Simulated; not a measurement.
# Infrared spectrum of SnS₂ from first principles

Berndtite-2T (SnS₂, space group P3̄m1, No. 164); a = 3.670 Å and c = 5.807 Å. Zone-centre modes computed with PBE+D3(BJ) by linear response (a plane-wave cutoff of 420 eV and 12 × 12 × 8 k-points), at the computed lattice constants. Each line is drawn with a width of 6 cm⁻¹, chosen for the plot; the lines are those of transverse modes, and the longitudinal ones of polar modes lie higher.

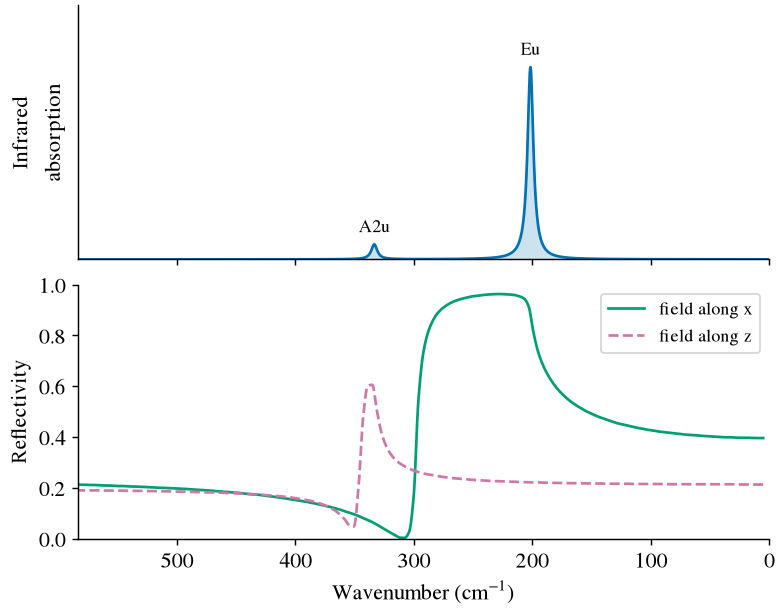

Of the 9 modes at the zone centre three are acoustic. The other 6 lie at four frequencies. In the infrared spectrum the Eu mode at 201.4 cm⁻¹ stands out. With the field along x more than 80 % of the light is reflected from about 200 to 290 cm⁻¹: the reststrahlen band. The reflectivity treats each mode as an oscillator whose damping is assumed to be 2 % of its frequency.

Cost of the run (DFPT phonons, PBE+D3(BJ), SnS2, 3 atoms, k-mesh 12×12×8, cutoff 420 eV): 2.2 min of wall time on 4 threads of Arm Neoverse V2, shared host.
